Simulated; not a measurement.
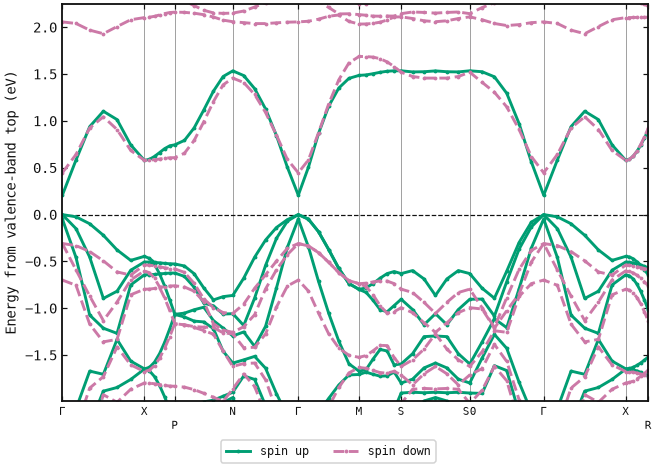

Band structure. Energies are counted from the top of the valence band. The path runs straight from each named point to the next. The path has few k points, so lines between them are rough.

Which Bravais lattice do the labels of the path belong to?

Answer. A body-centred tetragonal lattice: the path Γ–X–P–N–Γ–M–S–S0–Γ–X–R runs through the special points of its Brillouin zone.

Structure: FeAg2SnS4, space group I-42m, 8 atoms in the cell, a database entry, rescaled.

Level of theory: DFT with r2SCAN, PAW plane waves, Ueff = 4.01 eV on Fe d, spin-polarised, 5×5×5 k mesh, 500 eV cutoff.

Is there a gap? Give its size, its kind and where the band edges lie.

Answer. A semiconductor. The gap along this path is 0.21 eV and direct: both edges lie at Γ. The top filled level has spin up and the bottom empty one spin up.

Gaps of Fe, Co and Ni magnets come out somewhat low on these PAW datasets. The run kept no symmetry, so the electronic state (orbital or magnetic order) can be less symmetric than the lattice.

The run behind this (8 atoms in its input) took 11 min of wall time on one thread (processor not recorded). The program was a development build.
